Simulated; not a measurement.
# Which transitions make the dielectric constant of CuI?

Marshite (CuI), space group F4̄3m (No. 216), a = 6.063 Å. The run used PBE, from independent transitions between the bands, on a mesh of 6 × 6 × 6 k-points, with Gaussian lines of 0.17 eV full width.

All transitions between bands add to the electrons' share of the dielectric constant, ε∞, each weighted by the inverse of its energy.

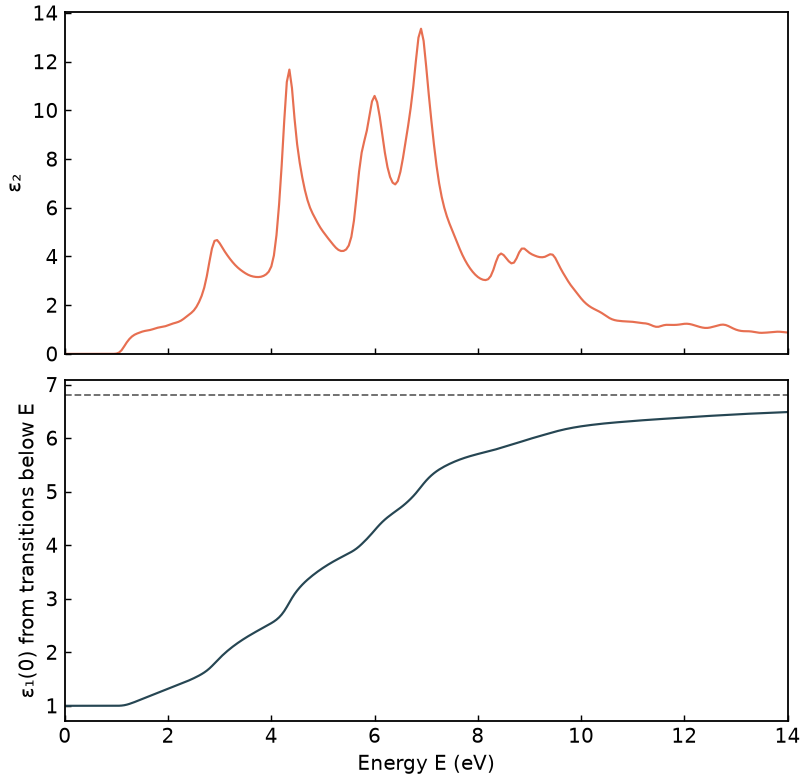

The lower curve adds up the transitions by ε₁(0) = 1 + (2/π) ∫ ε₂(E)/E dE, from zero to the energy on the axis. The dashed line marks where the run's own curve of ε₁ starts, 6.80. Half of what exceeds 1 is reached at 5.6 eV; transitions above 8 eV add 1.09. The integral ends at 6.49, so a small part comes from transitions beyond the plot. Weighted with E instead of 1/E, the same integral counts electrons: up to 14 eV it comes to 8.1 electrons for each CuI.

Local fields, left out here, as a rule lower ε∞. Excitons are missing, so measured absorption is stronger near its onset. Two errors of the gap work against each other: PBE as a rule makes it too small, and leaving out spin–orbit coupling, which is sizeable for I, as a rule makes it too large.

Values given without a source come from calculations.

Cost of the run (SCF and optical response, PBE, CuI, 2 atoms, k-mesh 7×7×7, cutoff 420 eV, dense mesh 6×6×6): 7.4 s of wall time on 4 threads of Intel Xeon at 2.70GHz, shared host.
